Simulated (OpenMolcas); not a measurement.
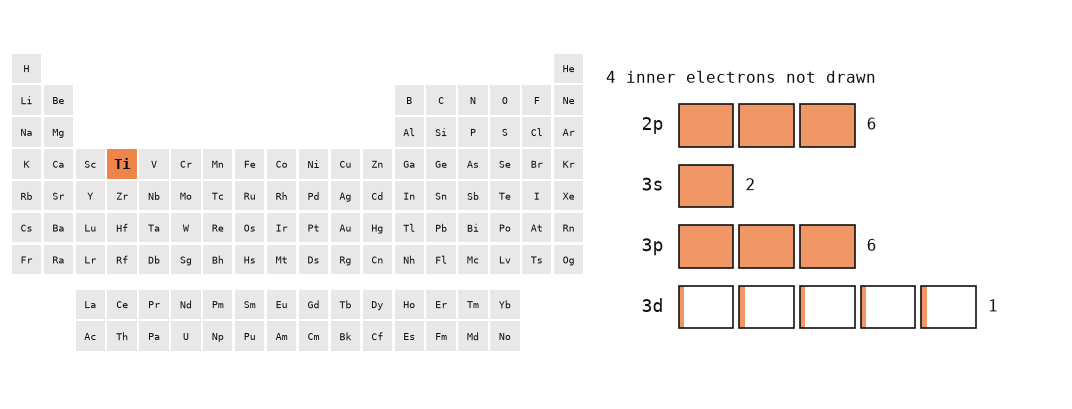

Left, the place of titanium in the periodic table; right, the outer shells of the leading configuration of the lowest level: a box for each of the 2l + 1 orbitals, shaded by the share of the shell that is filled, with the electron count at the right.

Ti³⁺: multiconfigurational calculation

System: Ti³⁺, among 6 point charges of −1 e at 2.12 Å, octahedron (Oh), whose field is part of the energies.
Method: state-averaged SS-CASPT2, IPEA shift 0.25, imaginary shift 0.1 hartree, closed shells 3s 3p correlated, active space 1 electron in the shell 3d, basis ANO-RCC-VTZP, DKH2 scalar Hamiltonian, spin-orbit coupling by RASSI with atomic mean-field integrals (OpenMolcas).

### Log (extracts)
```
--- CASPT2 ---
Orbital specifications:
      -----------------------

      Symmetry species                           1   2
                                                ag  au
      Frozen orbitals                            2   3
      Inactive orbitals                          1   3
      Active orbitals                            5   0
      Secondary orbitals                        22  23
      Deleted orbitals                           0   0
      Number of basis functions                 30  29
Type of calculation                        SS-CASPT2
      Fock operator                              state-specific
      IPEA shift                                 0.25
      Real shift                                 0.00
      Imaginary shift                            0.10
      The input orbitals will be transformed to quasi-canonical
Reference energy:        -855.5815688131
      E2 (Non-variational):      -0.2684895052
      Shift correction:          -0.0000871031
      E2 (Variational):          -0.2685766082
      Total energy:            -855.8501454214
      Residual norm:              0.0000000379
      Reference weight:           0.95725
      Contributions to the CASPT2 correlation energy
      Active & Virtual Only:         -0.0000000001
      One Inactive Excited:          -0.0545353967
      Two Inactive Excited:          -0.2139541083
Reference energy:        -855.5815688131
      E2 (Non-variational):      -0.2689901729
      Shift correction:          -0.0000877824
      E2 (Variational):          -0.2690779553
      Total energy:            -855.8506467684
      Residual norm:              0.0000000384
      Reference weight:           0.95707
      Contributions to the CASPT2 correlation energy
      Active & Virtual Only:         -0.0000000001
      One Inactive Excited:          -0.0550407968
      Two Inactive Excited:          -0.2139493761
::    CASPT2 Root  1     Total energy:   -855.85014542
::    CASPT2 Root  2     Total energy:   -855.85064677
::    CASPT2 Root  3     Total energy:   -855.85065017
::    CASPT2 Root  4     Total energy:   -855.83760567
::    CASPT2 Root  5     Total energy:   -855.83767960
```

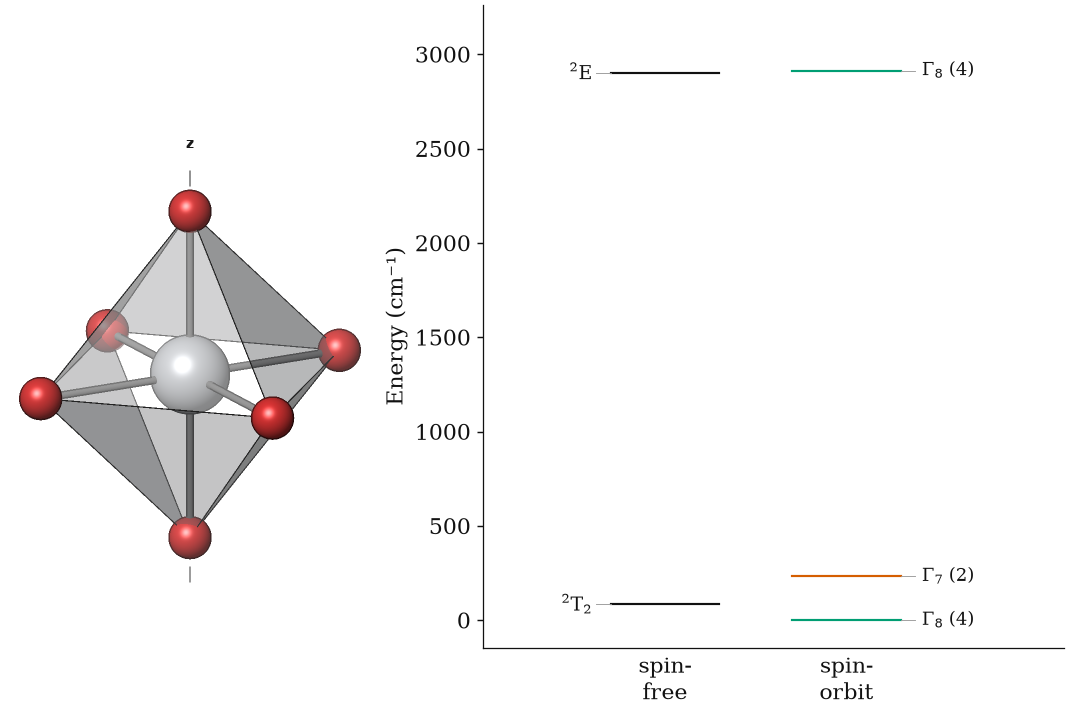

Ti³⁺ (3d) among 6 point charges of −1 e at 2.12 Å, arranged as: octahedron (Oh), with its levels. Labels give the representation in O, Td, D4 or D3 as the site allows (double group for half-integer spin) where it could be assigned and, in brackets, the degeneracy; spin-free states, where drawn, share the zero of the spin-orbit levels. The ground level is Γ₈, 4-fold degenerate, 100 % from states of spin multiplicity 2. The next level lies at 233 cm⁻¹ (Γ₇). The lowest spin-free state is ²T₂, from the free-ion D term; of the same spin there follows at 2,820 cm⁻¹ (²E) above it. A ligand-field fit to the spin-free states gives |10Dq| = 2,820 cm⁻¹.

### Input file
```
&GATEWAY
Coord
1

Ti 0.0 0.0 0.0
Basis=ANO-RCC-VTZP
Group=XYZ
NoMove
AngMom=0.0 0.0 0.0
AMFI
XField
3 Angstrom 0
2.120000 0.000000 0.000000 -1.000000
0.000000 2.120000 0.000000 -1.000000
0.000000 0.000000 2.120000 -1.000000
&SEWARD
&RASSCF
FileOrb=start.orb
Symmetry=1
Spin=2
nActEl=1 0 0
Inactive=3 6
Ras2=5 0
CIRoot=5 5 1
SDav=5
CIMx=300
Iter=120 100
PrWF=0.3
OrbListing=Nothing
MaxOrb=0
>>> COPY $Project.JobIph JOB001
&RASSI
NrOfJobIphs=1 5
1 2 3 4 5
IphNames
JOB001
EJob
SpinOrbit
DIPRint=1.0
SOCoupling=1000.0
Subsets=2
Property=9
'ANGMOM' 1 'ANGMOM' 2 'ANGMOM' 3 'MLTPL  1' 1 'MLTPL  1' 2 'MLTPL  1' 3
'AMFI' 1 'AMFI' 2 'AMFI' 3
SOProperty=3
'ANGMOM' 1 'ANGMOM' 2 'ANGMOM' 3
>>> COPY JOB001 $Project.JobIph
&CASPT2
Multistate=5 1 2 3 4 5
NoMult
Frozen=2 3
IPEA=0.25
Imaginary=0.1
MaxIter=60
WThr=0.0 0.3 0.05
PrWF=0.5
NoMix
```

The file start.orb holds starting orbitals from an earlier step. A driver script formed the levels outside the program, from RASSI's spin-orbit matrix and the CASPT2 energies (for multi-state variants, the effective Hamiltonian), averaged over the components of each term or state. The log and the time are those of the CASPT2 step.

Launched with:
```bash
OMP_NUM_THREADS=1 MOLCAS_MEM=1689 MOLCAS_PROJECT=a pymolcas a.inp > a.log  # once for each step of the input, in one work folder
```

### Summary

- outcome: converged
- energy of the lowest spin-free term: −855.85048 hartree
- energy of the lowest spin-orbit level: −855.85087 hartree
- CASPT2 correlation energy: −0.2689 hartree
- largest spread among components of a term: 110.8 cm⁻¹
- lowest reference weight: 0.957
- hardware: 1 thread of Intel Xeon @ 2.50GHz (Skylake/Cascade Lake), 12 GiB of memory available, shared host
- wall time: 1.4 s

### Remarks

The components of ²T2, which symmetry makes degenerate, are split by 111 cm⁻¹ in CASPT2. This is an artefact; the levels of such states rest on averages and are uncertain by about as much. Limits: point charges lack covalency, field too small at true ligand charges.
